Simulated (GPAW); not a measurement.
# Li K edge of LiAl3 (Pm-3m): cell size and cost

How large a supercell does the Li K edge of LiAl3 (Pm-3m) need, and what does it cost? The absorber has 12 Al at 2.83 Å (cuboctahedral, site symmetry m-3m).

The runs were made apart and are set side by side; the one with the holes farthest apart serves as the reference. All curves get a further Gaussian of 1.5 eV full width, so that line shapes and meshes matter less.

## Step 1: Cost and result by level

| run | hole distance (Å) | k mesh | core time | raw zero (eV) | zero less the added terms (eV) | r.m.s. from the reference after the best shift (%) |
| --- | --- | --- | --- | --- | --- | --- |
| GPAW LDA, 8 atoms | 5.7 | 8×8×8 | 2.1 min | 56.8 | 53.5 | 11 |
| GPAW LDA, 16 atoms | 6.9 | 6×6×6 | 9.2 min | 56.9 | 53.5 | - |

Times are from shared hosts. The zero: total-energy differences, less 3.3 eV, the free-atom term for the hole's spin; LDA puts this hole about 1 eV below PBE, itself good to a few eV.

```csv
E (eV),"GPAW LDA, 8 atoms","GPAW LDA, 16 atoms"
-2.0,0.00,0.00
-0.5,0.25,0.16
1.0,0.76,0.78
2.5,0.79,1.06
4.0,0.99,1.01
5.5,1.45,1.19
7.0,1.54,1.51
8.5,1.17,1.29
10.0,0.92,0.99
11.5,0.95,0.98
13.0,1.22,1.12
14.5,1.21,1.03
16.0,0.91,0.95
17.5,0.67,0.71
19.0,0.50,0.50
20.5,0.36,0.37
22.0,0.32,0.30
23.5,0.33,0.29
25.0,0.32,0.30
26.5,0.30,0.31
28.0,0.31,0.33
29.5,0.39,0.38
```

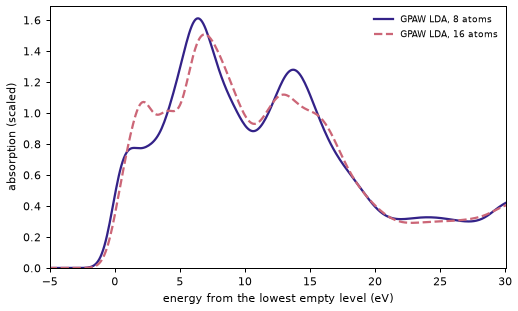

The spectra after the common broadening.

## Step 2: Reading

The smallest cell differs from the reference by 11 % r.m.s. after a shift of 0.4 eV at 0.23 of its cost, so it gives the main features but not their heights. Its highest intensity below 16 eV lies at 6.4 eV against 6.9 eV. Whether the reference itself is converged wasn't tested.

 Lifetime broadening is put in by hand, and intensities beyond about 20 eV depend on it. Some cells keep the holes under 6.5 Å apart, so shapes are probably not fully converged. The structures are entries of the Materials Project (computed), used as given.

Measured cost of this study's runs, whether or not they are used above (GPAW, LDA, LiAl3, cutoff 500 eV), on shared hosts:

| run | atoms | k-mesh | spectrum's k-mesh | empty bands | core hole | hardware | wall time |
| --- | --- | --- | --- | --- | --- | --- | --- |
| SCF | 4 | 6×6×6 | – | – | – | 4 MPI ranks of Arm Neoverse V2 | 3.3 s |
| SCF | 16 | 5×5×5 | – | – | – | 4 MPI ranks of Arm Neoverse V2 | 12 s |
| core-level spectrum | 16 | 5×5×5 | 6×6×6 | 154 | XCH | 4 MPI ranks of Arm Neoverse V2 | 2.3 min |
| SCF | 4 | 6×6×6 | – | – | – | 4 MPI ranks of Intel Xeon Platinum 8488C (Sapphire Rapids) | 4.2 s |
| SCF | 8 | 6×6×6 | – | – | – | 4 MPI ranks of Intel Xeon Platinum 8488C (Sapphire Rapids) | 7.7 s |
| core-level spectrum | 8 | 6×6×6 | 8×8×8 | 79 | XCH | 4 MPI ranks of Intel Xeon Platinum 8488C (Sapphire Rapids) | 32 s |

[Logs are printed without paths, hosts, clocks, repeated set-up lines and the standing remarks that a program may print on its own settings, such as how far it seeks lower states.]

[Hosts, paths, dates, database ids (printed as entryN), source tags and the programs' standing remarks are cut or masked in the printed files.]
